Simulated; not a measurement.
**Run report: Eu2H3Cl, geometry relaxation (part 1 of 3)**

- system: Eu2H3Cl (P-3m1, 6 atoms in the cell)
- method: DFT PBEsol+U, scalar-relativistic, plane waves, PAW, Ueff = 5 eV on Eu f, spin-polarised

The structure derives from a Materials Project entry. Figures and captions count atoms from 1; the log counts them from 0 in places.

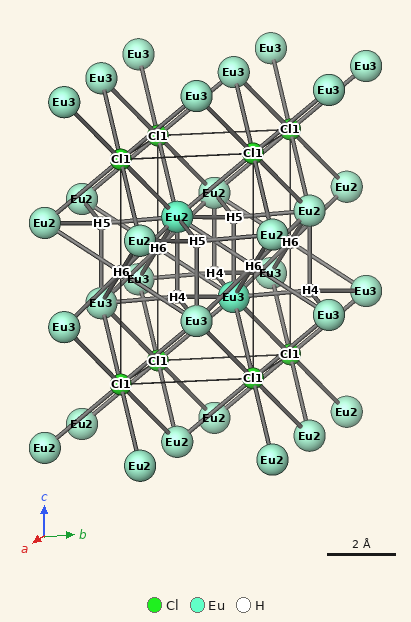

The input geometry (ball-and-stick view of the cell of the calculation, seen slightly off an axis; neighbours outside the cell are drawn fainter; atoms are numbered from 1 in the order of the input). An atom can appear more than once, as a periodic image.

Input
```yaml
crystal:
  lattice:
    - [4.04518356, 0.0, 0.0]
    - [-2.02259178, 3.50323173, 0.0]
    - [0.0, 0.0, 6.77746667]
  atoms:
    - { symbol: Cl, position: [0.0, 0.0, 0.0] }
    - { symbol: Eu, position: [0.6666666667, 0.3333333333, 0.70069754], spin: 7.31 }
    - { symbol: Eu, position: [0.3333333333, 0.6666666667, 0.29930246], spin: 7.31 }
    - { symbol: H, position: [0.6666666667, 0.3333333333, 0.34621883] }
    - { symbol: H, position: [0.3333333333, 0.6666666667, 0.65378117] }
    - { symbol: H, position: [0.0, 0.0, 0.5] }
basis:
  ecutwfc: 420
kpoints:
  mp_grid: { grid: [9, 9, 6] }
hamiltonian:
  xc: pbesol
  hubbard: { sites: [{ species: Eu, l: f, u_eff: 5.0 }] }
scf:
  occupations: { method: gaussian, width: 0.02 }
  lower_state_search: "off"
output:
  forces: true
  stress: true
  eigenvalues: true
  populations: true
  hubbard: { sites: [{ species: Eu, l: f }] }
  write_density: true
  write_potential: true
  elf: true
  volumetric_format: npy
magnetization:
  spin_polarized: true
relax:
  adjacent_minimum: "off"
  f_tol: 0.005
  max_steps: 80
  cell: { stress_tol: 0.05 }
```

Run on 8 threads of Arm Neoverse V1, 24 GiB of memory available, shared host.

Launched with:
```bash
dft run input.yaml --threads 8 --pin off --max-ram 14336MiB --backend cpu --events-out ev --progress --plain --runs-dir out
```

The program's output
```
Cl: projections on atomic orbitals take those of the free atom [Ne] 3s2 3p5, of charge +0.00 (hamiltonian.pseudopotentials.projection_atoms); the dataset's partial waves leave at most 2.1e-7 of an orbital's norm unspanned inside its sphere
Eu: projections on atomic orbitals take those of the free atom [Kr 4d10] 4f7 5s2 5p6 5d0 6s2, of charge +0.00 (hamiltonian.pseudopotentials.projection_atoms); the dataset's partial waves leave at most 1.0e-3 of an orbital's norm unspanned inside its sphere
H: projections on atomic orbitals take those of the free atom 1s1, of charge +0.00 (hamiltonian.pseudopotentials.projection_atoms); the dataset's partial waves leave at most 1.2e-11 of an orbital's norm unspanned inside its sphere
Engine: dft, aarch64-unknown-linux-gnu
Pseudopotentials: kind: paw
Pseudopotential: Cl, paw, valence charge 7, recommended cutoff 420 eV (normal), Cl.paw
Pseudopotential: Eu, paw, valence charge 17, recommended cutoff 420 eV (normal), Eu.paw
Pseudopotential: H, paw, valence charge 1, recommended cutoff 420 eV (normal), H.paw
Functional definition: PBEsol
  exchange = pbesol_x
  correlation = pbesol_c
Crystal: 6 atoms, lattice volume = 96.045 Å³
Basis set: ecut = 420 eV, 1883 PW (Γ), exchange–correlation on 60×60×96 points (8 copies of the dense FFT grid, shifted against one another)
Bands: 36, of which v1, the nominal top of the filled ones, is band 22 counted from 1 (21 counted from 0)
Symmetry: 12 space group operations
Space group: P-3m1 (ITA 164), of the structure as read, at distance tolerance 4.6e-5 Å
Magnetic group: BNS 164.85 (UNI 1315), of the structure as read, at distance tolerance 4.6e-5 Å
k-points: 62 of 486
Non-local potential: Cl, projectors of the file, l = 0: 2, l = 1: 2, l = 2: 2
Non-local potential: Eu, projectors of the file, l = 0: 3, l = 1: 2, l = 2: 2, l = 3: 3
Non-local potential: H, projectors of the file, l = 0: 2, l = 1: 1
PAW form: soft (Blöchl's): semilocal exchange-correlation on the pseudo side does not see the compensation charge
PAW frozen core: Cl, regenerated for the run's functional, and the local potential with it (the file was generated under x = pbe(κ = 0.804, μ = 0.2195149727645171), c = pbe(β = 0.06672455060314922))
PAW frozen core: Eu, regenerated for the run's functional, and the local potential with it (the file was generated under x = pbe(κ = 0.804, μ = 0.2195149727645171), c = pbe(β = 0.06672455060314922))
PAW one-centre angular grid: Cl, 110 points (default); XC on 64 Gauss nodes
PAW one-centre angular grid: Eu, 590 points (default); XC on 64 Gauss nodes
PAW one-centre angular grid: H, 110 points (default); XC on 64 Gauss nodes
Initial density: superposition of atomic densities (chi_scale 0.1, normalization cell, long waves kept (reshape's long-wave potential 0.83 eV rms))
Starting moments: Σ|m| = 14.62 μB on 2 of 6 sites
Initial wavefunctions: pseudopotential atomic-orbital guess
Functional: x = pbesol(κ = 0.804, μ = 0.12345679012345678), c = pbesol(β = 0.046)
SCF iter   1: F=—  HF=-18443.476184 eV  |F-HF|=—  |Δ(HF+E_count)|=         —  Δρ=2.99e-1 (↑2.99e-1 ↓2.13e-1)  dr2=2.00e1  dr2_m=5.66e1  M=14.000 μB ∫|m|=14.676 μB  β_m=1.00  ethr=3.10e-3  ⟨swp⟩=6.0  Hψ=19213  notcnv=0
preconditioner: auto → Resta (q_TF=auto, 2.395 Å⁻¹)  ε∞=4.6  [insulator: Δε(μ)=1.140 eV  Ē_g=12.600 eV  σ=0.020 eV  W_gap=1.00  n_scr=22 (ndim 8)  ℏωp=24.0 eV  f_vac=0.000  D(μ)=0.00/eV (n_scr^D=0)  ε∞_Penn≈4.6]
spin=Collinear: Resta preconditioning applied to the charge; magnetization (m = ρ↑ − ρ↓) channel mixes plain (no charge-response kernel on spin).
SCF iter   2: F=—  HF=-18428.812164 eV  |F-HF|=—  |Δ(HF+E_count)|=    1.47e1  Δρ=6.04e-2 (↑6.04e-2 ↓2.82e-2)  dr2=6.38e0  dr2_m=1.27e0  M=14.000 μB ∫|m|=14.351 μB  β_m=1.00  ethr=3.10e-3  ⟨swp⟩=3.6  Hψ=12960  notcnv=0  defer=249
SCF iter   3: F=—  HF=-18431.997270 eV  |F-HF|=—  |Δ(HF+E_count)|=    3.19e0  Δρ=1.22e-2 (↑1.22e-2 ↓9.12e-3)  dr2=1.05e0  dr2_m=1.14e-2  M=14.000 μB ∫|m|=14.235 μB  β_m=1.00  ethr=3.10e-3  ⟨swp⟩=6.0  Hψ=13262  notcnv=0  defer=377
SCF iter   4: F=—  HF=-18437.081303 eV  |F-HF|=—  |Δ(HF+E_count)|=    5.08e0  Δρ=9.01e-3 (↑9.01e-3 ↓6.45e-3)  dr2=1.74e-1  dr2_m=1.19e-2  M=14.000 μB ∫|m|=14.214 μB  β_m=0.30  ethr=2.39e-3  ⟨swp⟩=5.4  Hψ=12517  notcnv=0  defer=369
SCF iter   5: F=—  HF=-18440.313402 eV  |F-HF|=—  |Δ(HF+E_count)|=    3.23e0  Δρ=5.73e-3 (↑2.95e-3 ↓5.73e-3)  dr2=5.18e-2  dr2_m=9.77e-3  M=14.000 μB ∫|m|=14.210 μB  β_m=0.30  ethr=3.95e-4  ⟨swp⟩=4.6  Hψ=11233  notcnv=0  defer=386
SCF iter   6: F=—  HF=-18441.524426 eV  |F-HF|=—  |Δ(HF+E_count)|=    1.21e0  Δρ=6.79e-3 (↑6.79e-3 ↓4.52e-3)  dr2=1.18e-2  dr2_m=2.57e-2  M=14.000 μB ∫|m|=14.199 μB  β_m=0.30  ethr=1.18e-4  ⟨swp⟩=7.2  Hψ=13271  notcnv=0  defer=419
SCF iter   7: F=—  HF=-18442.129880 eV  |F-HF|=—  |Δ(HF+E_count)|=   6.05e-1  Δρ=4.39e-3 (↑3.12e-3 ↓4.39e-3)  dr2=4.88e-3  dr2_m=1.16e-2  M=14.000 μB ∫|m|=14.201 μB  β_m=0.30  ethr=2.67e-5  ⟨swp⟩=4.6  Hψ=11092  notcnv=0  defer=398
SCF iter   8: F=—  HF=-18442.410786 eV  |F-HF|=—  |Δ(HF+E_count)|=   2.81e-1  Δρ=3.86e-3 (↑3.86e-3 ↓3.39e-3)  dr2=6.33e-4  dr2_m=1.15e-2  M=14.000 μB ∫|m|=14.198 μB  β_m=0.30  ethr=1.11e-5  ⟨swp⟩=6.0  Hψ=11481  notcnv=0  defer=413
SCF iter   9: F=—  HF=-18442.540726 eV  |F-HF|=—  |Δ(HF+E_count)|=   1.30e-1  Δρ=2.89e-3 (↑2.42e-3 ↓2.89e-3)  dr2=2.53e-4  dr2_m=6.14e-3  M=14.000 μB ∫|m|=14.199 μB  β_m=0.30  ethr=1.44e-6  ⟨swp⟩=3.3  Hψ=9030  notcnv=0  defer=389
SCF iter  10: F=—  HF=-18442.604695 eV  |F-HF|=—  |Δ(HF+E_count)|=   6.40e-2  Δρ=2.24e-3 (↑2.20e-3 ↓2.24e-3)  dr2=8.70e-6  dr2_m=4.35e-3  M=14.000 μB ∫|m|=14.199 μB  β_m=0.30  ethr=5.74e-7  ⟨swp⟩=3.8  Hψ=9925  notcnv=0  defer=394
Mixer restart at iter 10: flushing history
spin-set hold released at iteration 10 (site moments contracting): the magnetisation degrees of freedom join the quasi-Newton model from the next iteration; the mixer history was flushed
SCF iter  11: F=—  HF=-18442.636682 eV  |F-HF|=—  |Δ(HF+E_count)|=   3.20e-2  Δρ=1.80e-3 (↑1.67e-3 ↓1.80e-3)  dr2=2.48e-5  dr2_m=2.64e-3  M=14.000 μB ∫|m|=14.200 μB  β_m=0.65  ethr=1.98e-8  ⟨swp⟩=3.2  Hψ=10595  notcnv=0  defer=384
SCF iter  12: F=—  HF=-18442.669785 eV  |F-HF|=—  |Δ(HF+E_count)|=   3.31e-2  Δρ=7.32e-4 (↑7.32e-4 ↓2.57e-4)  dr2=1.72e-4  dr2_m=2.13e-4  M=14.000 μB ∫|m|=14.201 μB  β_m=0.66  ethr=1.98e-8  ⟨swp⟩=5.0  Hψ=13485  notcnv=0  defer=389
SCF iter  13: F=—  HF=-18442.669731 eV  |F-HF|=—  |Δ(HF+E_count)|=   5.36e-5  Δρ=1.87e-4 (↑8.79e-5 ↓1.87e-4)  dr2=1.25e-5  dr2_m=1.55e-5  M=14.000 μB ∫|m|=14.202 μB  β_m=0.69  ethr=1.98e-8  ⟨swp⟩=3.6  Hψ=9786  notcnv=0  defer=379
SCF iter  14: F=—  HF=-18442.669743 eV  |F-HF|=—  |Δ(HF+E_count)|=   1.13e-5  Δρ=5.97e-5 (↑5.49e-5 ↓5.97e-5)  dr2=5.90e-8  dr2_m=2.88e-6  M=14.000 μB ∫|m|=14.202 μB  β_m=0.85  ethr=2.27e-10  ⟨swp⟩=19.1  Hψ=44201  notcnv=0
SCF iter  15: F=—  HF=-18442.669745 eV  |F-HF|=—  |Δ(HF+E_count)|=   2.50e-6  Δρ=1.33e-5 (↑1.18e-5 ↓1.33e-5)  dr2=5.44e-9  dr2_m=1.38e-7  M=14.000 μB ∫|m|=14.203 μB  β_m=0.92  ethr=1.34e-10  ⟨swp⟩=10.8  Hψ=30255  notcnv=0
SCF iter  16: F=-18442.669745 eV  HF=-18442.669745 eV  |F-HF|=1.40e-9  |Δ(HF+E_count)|=   1.29e-7  Δρ=1.83e-6 (↑1.83e-6 ↓1.51e-6)  dr2=7.59e-10  dr2_m=2.35e-9  M=14.000 μB ∫|m|=14.203 μB  ethr=1.24e-11  ⟨swp⟩=9.0  Hψ=23972  notcnv=0
SCF 1 converged in 16 iterations: F = -18442.669745 eV  dr2 = 7.59e-10
  greatest PAW one-centre occupation: 1.000 electrons in one spin orbital (limit 2), on the Eu atom at site 2 (counted from 0), in its partial waves of l = 0
relax step   1: F+E_penalty+E_count = -18442.66974522 eV  Δ(F+E_penalty+E_count) = +0.000e0 eV  max|allowed force component| = 5.849e-2 eV/Å  Δτ_max = 0.0000 Å  P = -1.607 GPa  Ω = 96.045 Å³  (16 SCF iters, dr2 threshold 1.00e-7 eV, accepted)
Crystal: 6 atoms, lattice volume = 90.851 Å³
Basis set: ecut = 420 eV, 1787 PW (Γ), exchange–correlation on 60×60×96 points (8 copies of the dense FFT grid, shifted against one another)
Initial density: handed on by an earlier stage of this run
Starting moments: Σ|m| = 14.62 μB on 2 of 6 sites; this step starts from the density that it was given
Initial wavefunctions: those handed on with the density
iter 1 solved again at ethr=1.49e-4 eV; its pass at ethr=3.10e-3 eV (dr2=6.57e-2 eV) is discarded
SCF iter   1: F=—  HF=-18442.629543 eV  |F-HF|=—  |Δ(HF+E_count)|=         —  Δρ=1.53e-2 (↑1.53e-2 ↓1.21e-2)  dr2=6.61e-2  dr2_m=1.51e-1  M=14.000 μB ∫|m|=14.215 μB  β_m=0.30  ethr=1.49e-4  ⟨swp⟩=1.3  Hψ=28019  notcnv=0  defer=1
preconditioner: auto → Resta (q_TF=auto, 2.418 Å⁻¹)  ε∞=4.2  [insulator: Δε(μ)=0.334 eV  Ē_g=13.807 eV  σ=0.020 eV  W_gap=1.00  n_scr=22 (ndim 8)  ℏωp=24.6 eV  f_vac=0.000  D(μ)=0.00/eV (n_scr^D=0)  ε∞_Penn≈4.2]
spin=Collinear: Resta preconditioning applied to the charge; magnetization (m = ρ↑ − ρ↓) channel mixes plain (no charge-response kernel on spin).
SCF iter   2: F=—  HF=-18442.655325 eV  |F-HF|=—  |Δ(HF+E_count)|=   2.58e-2  Δρ=1.07e-2 (↑1.07e-2 ↓8.88e-3)  dr2=3.04e-2  dr2_m=7.74e-2  M=14.000 μB ∫|m|=14.211 μB  β_m=0.65  ethr=1.49e-4  ⟨swp⟩=3.4  Hψ=7687  notcnv=0  defer=5
SCF iter   3: F=—  HF=-18442.687874 eV  |F-HF|=—  |Δ(HF+E_count)|=   3.25e-2  Δρ=1.57e-3 (↑1.57e-3 ↓7.16e-4)  dr2=1.77e-3  dr2_m=8.84e-4  M=14.000 μB ∫|m|=14.204 μB  β_m=0.58  ethr=6.90e-5  ⟨swp⟩=3.8  Hψ=11252  notcnv=0  defer=123
SCF iter   4: F=—  HF=-18442.687279 eV  |F-HF|=—  |Δ(HF+E_count)|=   5.95e-4  Δρ=4.09e-4 (↑4.09e-4 ↓3.63e-4)  dr2=3.60e-4  dr2_m=2.82e-5  M=14.000 μB ∫|m|=14.201 μB  β_m=0.65  ethr=4.01e-6  ⟨swp⟩=2.9  Hψ=9271  notcnv=0  defer=413
SCF iter   5: F=—  HF=-18442.687273 eV  |F-HF|=—  |Δ(HF+E_count)|=   6.42e-6  Δρ=1.07e-4 (↑9.86e-5 ↓1.07e-4)  dr2=4.89e-5  dr2_m=9.10e-7  M=14.000 μB ∫|m|=14.201 μB  β_m=0.83  ethr=8.18e-7  ⟨swp⟩=2.5  Hψ=6111  notcnv=0  defer=413
SCF iter   6: F=—  HF=-18442.687278 eV  |F-HF|=—  |Δ(HF+E_count)|=   5.75e-6  Δρ=2.29e-5 (↑2.29e-5 ↓2.21e-5)  dr2=2.70e-6  dr2_m=1.82e-8  M=14.000 μB ∫|m|=14.201 μB  β_m=0.91  ethr=1.11e-7  ⟨swp⟩=2.7  Hψ=5991  notcnv=0  defer=413
SCF iter   7: F=-18442.687279 eV  HF=-18442.687279 eV  |F-HF|=4.34e-8  |Δ(HF+E_count)|=   8.15e-7  Δρ=7.31e-6 (↑7.31e-6 ↓5.86e-6)  dr2=2.96e-7  dr2_m=9.29e-9  M=14.000 μB ∫|m|=14.201 μB  ethr=1.36e-9  ⟨swp⟩=16.7  Hψ=35593  notcnv=0
SCF 2 converged in 7 iterations: F = -18442.687279 eV  dr2 = 2.96e-7
  Residual-converged pass: ⟨swp⟩=1.0  Hψ=4963  notcnv=0  max |occ|·‖R‖ = 7.1e-9 eV (tolerance 1.0e-8 eV)  dr2=2.96e-7  dr2_m=9.29e-9  dr2_onsite=3.22e-8  max |Δocc| = 3.5e-22
  greatest PAW one-centre occupation: 1.001 electrons in one spin orbital (limit 2), on the Eu atom at site 2 (counted from 0), in its partial waves of l = 0
relax step   2: F+E_penalty+E_count = -18442.68727903 eV  Δ(F+E_penalty+E_count) = -1.753e-2 eV  max|allowed force component| = 5.037e-2 eV/Å  Δτ_max = 0.0307 Å  P = +0.913 GPa  Ω = 90.851 Å³  energy of the carried Pulay correction = +4.138e-3 eV  (7 SCF iters, dr2 threshold 6.00e-7 eV, accepted)
Crystal: 6 atoms, lattice volume = 92.558 Å³
Basis set: ecut = 420 eV, 1811 PW (Γ), exchange–correlation on 60×60×96 points (8 copies of the dense FFT grid, shifted against one another)
iter 1 solved again at ethr=3.80e-5 eV; its pass at ethr=3.10e-3 eV (dr2=1.67e-2 eV) is discarded
SCF iter   1: F=—  HF=-18442.687849 eV  |F-HF|=—  |Δ(HF+E_count)|=         —  Δρ=5.31e-3 (↑5.31e-3 ↓4.15e-3)  dr2=1.69e-2  dr2_m=1.77e-2  M=14.000 μB ∫|m|=14.197 μB  β_m=0.30  ethr=3.80e-5  ⟨swp⟩=1.7  Hψ=25040  notcnv=0
preconditioner: auto → Resta (q_TF=auto, 2.410 Å⁻¹)  ε∞=4.1  [insulator: Δε(μ)=0.227 eV  Ē_g=13.758 eV  σ=0.020 eV  W_gap=1.00  n_scr=22 (ndim 8)  ℏωp=24.4 eV  f_vac=0.001  D(μ)=0.00/eV (n_scr^D=0)  ε∞_Penn≈4.1]
spin=Collinear: Resta preconditioning applied to the charge; magnetization (m = ρ↑ − ρ↓) channel mixes plain (no charge-response kernel on spin).
SCF iter   2: F=—  HF=-18442.689394 eV  |F-HF|=—  |Δ(HF+E_count)|=   1.55e-3  Δρ=3.60e-3 (↑3.60e-3 ↓3.02e-3)  dr2=6.73e-3  dr2_m=8.75e-3  M=14.000 μB ∫|m|=14.199 μB  β_m=0.61  ethr=3.80e-5  ⟨swp⟩=3.2  Hψ=7040  notcnv=0  defer=3
SCF iter   3: F=—  HF=-18442.692424 eV  |F-HF|=—  |Δ(HF+E_count)|=   3.03e-3  Δρ=6.11e-4 (↑6.11e-4 ↓4.24e-4)  dr2=2.09e-4  dr2_m=1.94e-4  M=14.000 μB ∫|m|=14.201 μB  β_m=0.65  ethr=1.53e-5  ⟨swp⟩=3.6  Hψ=10279  notcnv=0  defer=1
SCF iter   4: F=—  HF=-18442.692453 eV  |F-HF|=—  |Δ(HF+E_count)|=   2.95e-5  Δρ=2.55e-4 (↑2.55e-4 ↓1.22e-4)  dr2=7.53e-5  dr2_m=1.10e-5  M=14.000 μB ∫|m|=14.202 μB  β_m=0.57  ethr=4.75e-7  ⟨swp⟩=2.6  Hψ=8970  notcnv=0  defer=5
SCF iter   5: F=—  HF=-18442.692429 eV  |F-HF|=—  |Δ(HF+E_count)|=   2.49e-5  Δρ=3.94e-5 (↑3.94e-5 ↓3.56e-5)  dr2=5.54e-6  dr2_m=2.10e-7  M=14.000 μB ∫|m|=14.202 μB  β_m=0.79  ethr=1.71e-7  ⟨swp⟩=2.6  Hψ=7861  notcnv=0  defer=5
SCF iter   6: F=-18442.692430 eV  HF=-18442.692430 eV  |F-HF|=4.67e-8  |Δ(HF+E_count)|=   1.05e-6  Δρ=1.29e-5 (↑1.29e-5 ↓1.03e-5)  dr2=5.44e-7  dr2_m=1.09e-8  M=14.000 μB ∫|m|=14.202 μB  ethr=1.36e-9  ⟨swp⟩=10.0  Hψ=33025  notcnv=0
SCF 3 converged in 6 iterations: F = -18442.692430 eV  dr2 = 5.44e-7
relax step   3: F+E_penalty+E_count = -18442.69242954 eV  Δ(F+E_penalty+E_count) = -5.151e-3 eV  max|allowed force component| = 3.076e-2 eV/Å  Δτ_max = 0.0222 Å  P = -0.101 GPa  Ω = 92.558 Å³  energy of the carried Pulay correction = +2.753e-3 eV  (6 SCF iters, dr2 threshold 6.00e-7 eV, accepted)
Crystal: 6 atoms, lattice volume = 92.367 Å³
Basis set: ecut = 420 eV, 1799 PW (Γ), exchange–correlation on 60×60×96 points (8 copies of the dense FFT grid, shifted against one another)
iter 1 solved again at ethr=1.10e-5 eV; its pass at ethr=3.10e-3 eV (dr2=4.83e-3 eV) is discarded
```

The PBEsol+U cell relaxation behind this (6 atoms in its input) took 35 s (wall time) on 8 threads of Arm Neoverse V1. The machine was shared, so the time is rough. The program was a development build.
